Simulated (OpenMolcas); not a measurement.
**Multiconfigurational calculation for Pr³⁺**

Pr³⁺, among 3 point charges of −1 e at 2.81 Å, trigonal planar (D3h), whose field is part of the energies. Computed at this level: state-averaged CASSCF, active space 2 electrons in the shell 4f, basis ANO-RCC-VDZP, DKH2 scalar Hamiltonian, spin-orbit coupling by RASSI with atomic mean-field integrals (OpenMolcas).

## The input
```
&GATEWAY
Coord
1

Pr 0.0 0.0 0.0
Basis=ANO-RCC-VDZP
Group=NoSym
NoMove
AngMom=0.0 0.0 0.0
AMFI
XField
3 Angstrom 0
2.810000 0.000000 0.000000 -1.000000
-1.405000 2.433531 0.000000 -1.000000
-1.405000 -2.433531 0.000000 -1.000000
&SEWARD
&RASSCF
FileOrb=start.orb
Symmetry=1
Spin=3
nActEl=2 0 0
Inactive=27
Ras2=7
CIRoot=21 21 1
SDav=21
CIMx=300
Iter=120 100
PrWF=0.3
OrbListing=Nothing
MaxOrb=0
>>> COPY $Project.JobIph JOB001
&RASSCF
FileOrb=start.orb
Symmetry=1
Spin=1
nActEl=2 0 0
Inactive=27
Ras2=7
CIRoot=28 28 1
SDav=28
CIMx=300
Iter=120 100
PrWF=0.3
OrbListing=Nothing
MaxOrb=0
CIOnly
>>> COPY $Project.JobIph JOB002
&RASSI
NrOfJobIphs=2 21 27
1 2 3 4 5 6 7 8 9 10 11 12 13 14 15 16 17 18 19 20 21
1 2 3 4 5 6 7 8 9 10 11 12 13 14 15 16 17 18 19 20 21 22 23 24 25 26 27
IphNames
JOB001
JOB002
EJob
SpinOrbit
DIPRint=1.0
SOCoupling=1000.0
Subsets=2
Property=9
'ANGMOM' 1 'ANGMOM' 2 'ANGMOM' 3 'MLTPL  1' 1 'MLTPL  1' 2 'MLTPL  1' 3
'AMFI' 1 'AMFI' 2 'AMFI' 3
SOProperty=3
'ANGMOM' 1 'ANGMOM' 2 'ANGMOM' 3
```

The file start.orb holds starting orbitals from an earlier step. A driver script formed the levels outside the program, from RASSI's spin-orbit matrix and the active-space energies, averaged over the components of each term or state.

Hardware: 1 thread of Arm Neoverse V1, 24 GiB of memory available, shared host.

Run as:
```bash
OMP_NUM_THREADS=1 MOLCAS_MEM=2252 MOLCAS_PROJECT=a pymolcas a.inp > a.log  # once for each step of the input, in one work folder
```

## Log (extracts)
```
--- SEWARD ---
Basis set label: PR.ANO-RCC...7S6P4D2F1G.

      Electronic valence basis set:
      ------------------
      Associated Effective Charge  59.000000 au
      Associated Actual Charge     59.000000 au
      Nuclear Model: Point charge

      Shell  nPrim  nBasis  Cartesian Spherical Contaminant
         s      25       7        X
         p      22       6        X
         d      15       4                 X
         f      11       2                 X
         g       4       1                 X
                  Relativistic Douglas-Kroll-Hess integrals:
                    - DKH order of Hamiltonian: 2
                    - DKH order of Properties : 0
                  Atomic mean-field integrals
--- RASSCF ---
Wave function specifications:
      -----------------------------

      Number of closed shell electrons          54
      Number of electrons in active shells       2
      Max number of holes in RAS1 space          0
      Max nr of electrons in RAS3 space          0
      Number of inactive orbitals               27
      Number of active orbitals                  7
      Number of secondary orbitals              34
      Spin quantum number                      1.0
      State symmetry                             1
Orbital specifications:
      -----------------------

      Symmetry species                           1
                                                 a
      Frozen orbitals                            0
      Inactive orbitals                         27
      Active orbitals                            7
      RAS1 orbitals                              0
      RAS2 orbitals                              7
      RAS3 orbitals                              0
      Secondary orbitals                        34
      Deleted orbitals                           0
      Number of basis functions                 68
      Number of CSFs                            21
      Number of root(s) required                21
      Iter CI   SX   CI       RASSCF       Energy    max ROT     max BLB   max BLB  Level Ln srch  Step   QN
          iter iter root      energy       change     param      element    value   shift minimum  type update
 Nr of preliminary CI iterations:   1
      Total energies have been shifted. Add                -9000.00 au
        1   1    7    0  -230.09613526    0.00E+00  -7.57E-02   26  41 1 -1.81E-01*  0.41   0.00    SX    NO
        2   1    6    0  -230.14982276   -5.37E-02* -2.39E-02   23  52 1  5.12E-02*  0.57   0.00    SX    NO
        3   1    5    0  -230.15368312   -3.86E-03*  3.61E-03   26  38 1  1.46E-02*  0.53   0.00    SX    NO
        4   1    5    0  -230.15399799   -3.15E-04*  1.71E-03   25  37 1  3.96E-03*  0.54   0.00    SX    NO
        5   1    4    0  -230.15403252   -3.45E-05*  6.91E-04   25  37 1  1.83E-03*  0.54   1.23    QN   YES
        6   1    4    0  -230.15403822   -5.70E-06*  1.22E-04   25  47 1  3.45E-04*  0.54   1.10    QN   YES
        7   1    4    0  -230.15403840   -1.83E-07*  5.34E-05   26  43 1 -1.40E-04*  0.54   1.44    LS   YES
        8   1    4    0  -230.15403842   -1.88E-08* -3.38E-05   26  38 1 -1.26E-04*  0.54   1.00    QN   YES
        9   1    3    0  -230.15403844   -2.12E-08* -1.45E-05   26  38 1 -3.83E-05   0.54   1.40    QN   YES
       10   1    3    0  -230.15403844   -2.09E-09  -1.74E-06   27  42 1 -3.52E-06   0.54   1.02    QN   YES
      Convergence after 10 iterations
       11   1    3    0  -230.15403844   -3.64E-11  -1.74E-06   27  31 1  1.14E-06   0.54   1.02    QN   YES
      Natural orbitals and occupation numbers for root  1
      sym 1:   0.015390   0.344083   0.640528   0.000000   0.640528   0.344083   0.015390
      Natural orbitals and occupation numbers for root  2
      sym 1:   0.020353   0.365210   0.614437   0.020353   0.365210   0.614437  -0.000000
      Natural orbitals and occupation numbers for root  3
      sym 1:   0.000000   0.367341   0.367341   0.613194   0.613194   0.019465   0.019465
::    RASSCF root number  1 Total energy:  -9230.18286236
::    RASSCF root number  2 Total energy:  -9230.18270074
::    RASSCF root number  3 Total energy:  -9230.18270074
::    RASSCF root number  4 Total energy:  -9230.18220901
::    RASSCF root number  5 Total energy:  -9230.18220901
::    RASSCF root number  6 Total energy:  -9230.18141489
::    RASSCF root number  7 Total energy:  -9230.18136472
::    RASSCF root number  8 Total energy:  -9230.18033017
::    RASSCF root number  9 Total energy:  -9230.18033017
::    RASSCF root number 10 Total energy:  -9230.17928226
::    RASSCF root number 11 Total energy:  -9230.17928226
::    RASSCF root number 12 Total energy:  -9230.15452429
::    RASSCF root number 13 Total energy:  -9230.15449027
::    RASSCF root number 14 Total energy:  -9230.15388736
::    RASSCF root number 15 Total energy:  -9230.15388736
::    RASSCF root number 16 Total energy:  -9230.15373454
::    RASSCF root number 17 Total energy:  -9230.15373454
::    RASSCF root number 18 Total energy:  -9230.15371319
::    RASSCF root number 19 Total energy:  -9230.05544688
::    RASSCF root number 20 Total energy:  -9230.05544688
::    RASSCF root number 21 Total energy:  -9230.05125568
--- RASSCF ---
Wave function specifications:
      -----------------------------

      Number of closed shell electrons          54
      Number of electrons in active shells       2
      Max number of holes in RAS1 space          0
      Max nr of electrons in RAS3 space          0
      Number of inactive orbitals               27
      Number of active orbitals                  7
      Number of secondary orbitals              34
      Spin quantum number                      0.0
      State symmetry                             1
Orbital specifications:
      -----------------------

      Symmetry species                           1
                                                 a
      Frozen orbitals                            0
      Inactive orbitals                         27
      Active orbitals                            7
      RAS1 orbitals                              0
      RAS2 orbitals                              7
      RAS3 orbitals                              0
      Secondary orbitals                        34
      Deleted orbitals                           0
      Number of basis functions                 68
      Number of CSFs                            28
      Number of root(s) required                28
      Iter CI   SX   CI       RASSCF       Energy    max ROT     max BLB   max BLB  Level Ln srch  Step   QN
          iter iter root      energy       change     param      element    value   shift minimum  type update
 Nr of preliminary CI iterations:   1
        1   1    0    0 -9230.08994838    0.00E+00   0.00E+00   29  54 1 -4.92E-03*  0.00   0.00    SX    NO
      Natural orbitals and occupation numbers for root  1
      sym 1:   0.099946   0.630076   0.014109   0.512120   0.014109   0.630077   0.099563
      Natural orbitals and occupation numbers for root  2
      sym 1:   0.000000   0.394540   0.394540   0.534669   0.534669   0.070791   0.070791
      Natural orbitals and occupation numbers for root  3
      sym 1:   0.070896   0.394193   0.534911   0.000000   0.394193   0.534911   0.070896
::    RASSCF root number  1 Total energy:  -9230.15101753
::    RASSCF root number  2 Total energy:  -9230.15085223
::    RASSCF root number  3 Total energy:  -9230.15085223
::    RASSCF root number  4 Total energy:  -9230.15044451
::    RASSCF root number  5 Total energy:  -9230.15044451
::    RASSCF root number  6 Total energy:  -9230.15001072
::    RASSCF root number  7 Total energy:  -9230.14994044
::    RASSCF root number  8 Total energy:  -9230.14953657
::    RASSCF root number  9 Total energy:  -9230.14953657
::    RASSCF root number 10 Total energy:  -9230.08620532
::    RASSCF root number 11 Total energy:  -9230.08620532
::    RASSCF root number 12 Total energy:  -9230.08473789
::    RASSCF root number 13 Total energy:  -9230.08473789
::    RASSCF root number 14 Total energy:  -9230.08396822
::    RASSCF root number 15 Total energy:  -9230.06758776
::    RASSCF root number 16 Total energy:  -9230.06740968
::    RASSCF root number 17 Total energy:  -9230.06740968
::    RASSCF root number 18 Total energy:  -9230.06686672
::    RASSCF root number 19 Total energy:  -9230.06686672
::    RASSCF root number 20 Total energy:  -9230.06594119
::    RASSCF root number 21 Total energy:  -9230.06592019
::    RASSCF root number 22 Total energy:  -9230.06454790
::    RASSCF root number 23 Total energy:  -9230.06454790
::    RASSCF root number 24 Total energy:  -9230.06263392
::    RASSCF root number 25 Total energy:  -9230.06263392
::    RASSCF root number 26 Total energy:  -9230.06004438
::    RASSCF root number 27 Total energy:  -9230.06004423
::    RASSCF root number 28 Total energy:  -9229.89761050
--- RASSI ---
SPIN-FREE ENERGIES:
  (Shifted by EMIN (a.u.) =      -9230.1828623584)

 SF State       Relative EMIN(au)   Rel lowest level(eV)    D:o, cm**(-1)      L_eff

     1             0.0000000000        0.0000000000              0.0000         5.0
     2             0.0001616143        0.0043977487             35.4702         5.0
     3             0.0001616143        0.0043977487             35.4702         5.0
     4             0.0006533521        0.0177786157            143.3942         5.0
     5             0.0006533521        0.0177786157            143.3942         5.0
     6             0.0014474699        0.0393876615            317.6829         5.0
     7             0.0014976348        0.0407527180            328.6928         5.0
     8             0.0025321837        0.0689042278            555.7501         5.0
     9             0.0025321837        0.0689042278            555.7501         5.0
    10             0.0035800965        0.0974193877            785.7404         5.0
    11             0.0035800965        0.0974193877            785.7404         5.0
    12             0.0283380669        0.7711180842           6219.4868         3.0
    13             0.0283720877        0.7720438361           6226.9535         3.0
    14             0.0289750023        0.7884499782           6359.2779         3.0
    15             0.0289750023        0.7884499782           6359.2779         3.0
    16             0.0291278145        0.7926082112           6392.8164         3.0
    17             0.0291278145        0.7926082112           6392.8164         3.0
    18             0.0291491671        0.7931892435           6397.5027         3.0
    22             0.0318448321        0.8665420256           6989.1328         4.0
    23             0.0320101236        0.8710398358           7025.4101         4.0
    24             0.0320101236        0.8710398358           7025.4101         4.0
    25             0.0324178529        0.8821347169           7114.8963         4.0
    26             0.0324178529        0.8821347169           7114.8963         4.0
    27             0.0328516398        0.8939386600           7210.1015         4.0
    28             0.0329219158        0.8958509662           7225.5253         4.0
    29             0.0333257879        0.9068408857           7314.1650         4.0
    30             0.0333257879        0.9068408857           7314.1650         4.0
    31             0.0966570424        2.6301721135          21213.7687         2.0
    32             0.0966570424        2.6301721135          21213.7687         2.0
    33             0.0981244700        2.6701028527          21535.8319         2.0
    34             0.0981244700        2.6701028527          21535.8319         2.0
    35             0.0988941395        2.6910466269          21704.7548         2.0
    36             0.1152745970        3.1367815844          25299.8497         6.0
    37             0.1154526829        3.1416275479          25338.9350         6.0
    38             0.1154526829        3.1416275479          25338.9350         6.0
    39             0.1159956338        3.1564019934          25458.0990         6.0
    40             0.1159956338        3.1564019934          25458.0990         6.0
    41             0.1169211683        3.1815870711          25661.2303         6.0
    42             0.1169421675        3.1821584883          25665.8391         6.0
    43             0.1183144562        3.2195003657          25967.0217         6.0
Eigenvalues of complex Hamiltonian:
   -----------------------------------
  (Shifted by EMIN (a.u.) =      -9230.1828623584)

 SO State       Relative EMIN(au)   Rel lowest level(eV)    D:o, cm**(-1)     J-value

     1            -0.0121162926        0.0000000000              0.0000         4.0
     2            -0.0118952869        0.0060138734             48.5052         3.9
     3            -0.0118952869        0.0060138714             48.5051         3.9
     4            -0.0112323789        0.0240525189            193.9966         3.5
     5            -0.0112323789        0.0240525178            193.9966         3.5
     6            -0.0101901661        0.0524125726            422.7359         2.9
     7            -0.0101597774        0.0532394918            429.4055         2.9
     8            -0.0089514953        0.0861185223            694.5927         1.6
     9            -0.0089514953        0.0861185223            694.5927         1.6
    10            -0.0016988978        0.2834717556           2286.3539         5.0
    11            -0.0015480123        0.2875775582           2319.4694         4.9
    12            -0.0015480122        0.2875775620           2319.4695         4.9
    13            -0.0011007904        0.2997470847           2417.6233         4.6
    14            -0.0011007904        0.2997470868           2417.6233         4.6
    15            -0.0003969186        0.3189004146           2572.1053         4.1
    16            -0.0003753096        0.3194884233           2576.8479         4.1
    17             0.0005295980        0.3441122146           2775.4522         3.3
    18             0.0005295980        0.3441122146           2775.4522         3.3
    19             0.0015404642        0.3716192863           2997.3117         1.8
    20             0.0015404642        0.3716192863           2997.3117         1.8
    21             0.0091392622        0.5783931129           4665.0551         6.0
    22             0.0092553541        0.5815521352           4690.5343         5.9
    23             0.0092553542        0.5815521369           4690.5343         5.9
    24             0.0096041429        0.5910431597           4767.0846         5.7
    25             0.0096041428        0.5910431588           4767.0846         5.7
    26             0.0101618076        0.6062179896           4889.4778         5.3
    27             0.0101981926        0.6072080767           4897.4634         5.3
    28             0.0109504514        0.6276780820           5062.5651         4.6
    29             0.0109504514        0.6276780821           5062.5651         4.6
    30             0.0118376610        0.6518202847           5257.2851         3.7
    31             0.0118376610        0.6518202847           5257.2851         3.7
    32             0.0127072249        0.6754823249           5448.1324         2.0
    33             0.0127072427        0.6754828081           5448.1363         2.0
    34             0.0199971208        0.8738504964           7048.0796         1.0
    35             0.0199971208        0.8738504960           7048.0796         1.0
    36             0.0205355903        0.8885029977           7166.2600         1.8
    37             0.0205355903        0.8885029973           7166.2600         1.8
    38             0.0206207114        0.8908192608           7184.9419         2.0
    39             0.0265215612        1.0513895656           8480.0287         1.6
    40             0.0265427626        1.0519664832           8484.6819         1.7
    41             0.0267370541        1.0572534262           8527.3240         4.0
Weights of the five most important spin-orbit-free states for each spin-orbit state.

 SO State  Total energy (au)           Spin-free states, spin, and weights
 -------------------------------------------------------------------------------------------------------
    1        -0.012116       1 1.0  0.4436    2 1.0  0.2657    3 1.0  0.2657   22 0.0  0.0243   18 1.0  0.0005
    2        -0.011895       3 1.0  0.4310    1 1.0  0.1918    5 1.0  0.1760    4 1.0  0.1760   24 0.0  0.0244
    3        -0.011895       2 1.0  0.4310    1 1.0  0.1918    4 1.0  0.1760    5 1.0  0.1760   23 0.0  0.0244
    4        -0.011232       5 1.0  0.3916    6 1.0  0.2286    7 1.0  0.2261    3 1.0  0.0641    2 1.0  0.0641
    5        -0.011232       4 1.0  0.3916    6 1.0  0.2286    7 1.0  0.2261    3 1.0  0.0641    2 1.0  0.0641
    6        -0.010190       6 1.0  0.3171    9 1.0  0.2894    8 1.0  0.2894    5 1.0  0.0390    4 1.0  0.0390
    7        -0.010160       7 1.0  0.3156    8 1.0  0.2953    9 1.0  0.2953    5 1.0  0.0338    4 1.0  0.0338
    8        -0.008951      11 1.0  0.3795   10 1.0  0.3795    8 1.0  0.1150    9 1.0  0.0721   30 0.0  0.0163
    9        -0.008951      10 1.0  0.3795   11 1.0  0.3795    9 1.0  0.1150    8 1.0  0.0721   29 0.0  0.0163
   10        -0.001699       2 1.0  0.5000    3 1.0  0.5000   11 1.0  0.0000   10 1.0  0.0000   16 1.0  0.0000
   11        -0.001548       1 1.0  0.4992    4 1.0  0.2385    5 1.0  0.2385    3 1.0  0.0236    9 1.0  0.0000
   12        -0.001548       1 1.0  0.4992    5 1.0  0.2385    4 1.0  0.2385    2 1.0  0.0236    9 1.0  0.0000
```

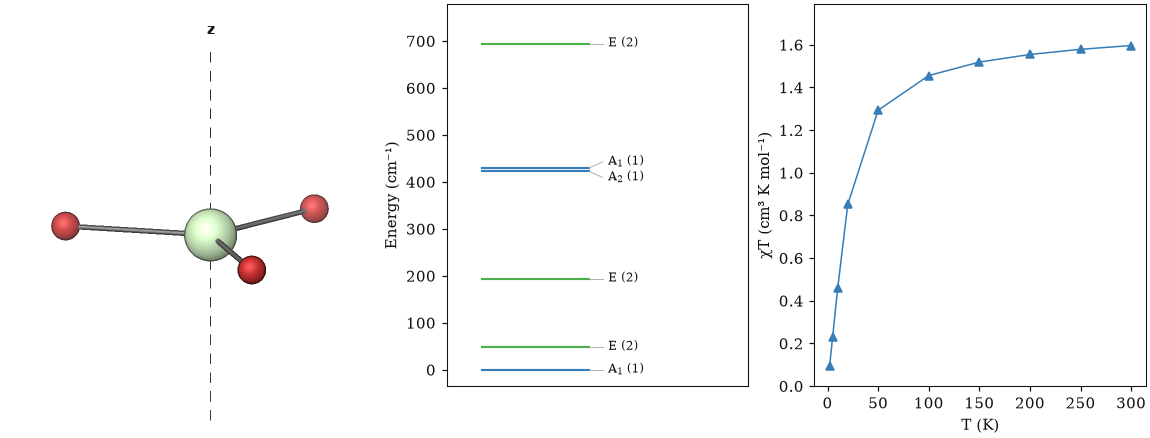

Fig. 1: Pr³⁺ (4f²) among 3 point charges of −1 e at 2.81 Å, arranged as: trigonal planar (D3h), with its levels and susceptibility. Labels give the representation in O, Td, D4 or D3 as the site allows (double group for half-integer spin) where it could be assigned and, in brackets, the degeneracy; spin-free states, where drawn, share the zero of the spin-orbit levels. Powder susceptibility by Van Vleck's formula. The ground level is A₁, non-degenerate, 98 % from states of spin multiplicity 3 (of the 28 states of multiplicity 1, 27 enter the spin-orbit step), effective J = 4.00, with |mJ| = 0 the largest share (100 %). The next level lies at 49 cm⁻¹ (E). The lowest J multiplet spreads over 695 cm⁻¹. χT is 0.0917 cm³ K mol⁻¹ at 2 K and 1.60 at 300 K, an effective moment of 3.57 μB.

## Key numbers

| quantity | value |
| --- | --- |
| outcome | converged |
| energy of the lowest spin-free term | −9230.18286 hartree |
| energy of the lowest spin-orbit level | −9230.19498 hartree |
| largest spread among components of a term | 0.0 cm⁻¹ |
| wall time | 11 s |

## Remarks

Without dynamic correlation the splittings between terms come out too large, often by 20 to 50 %. Limits: point charges have no covalency.
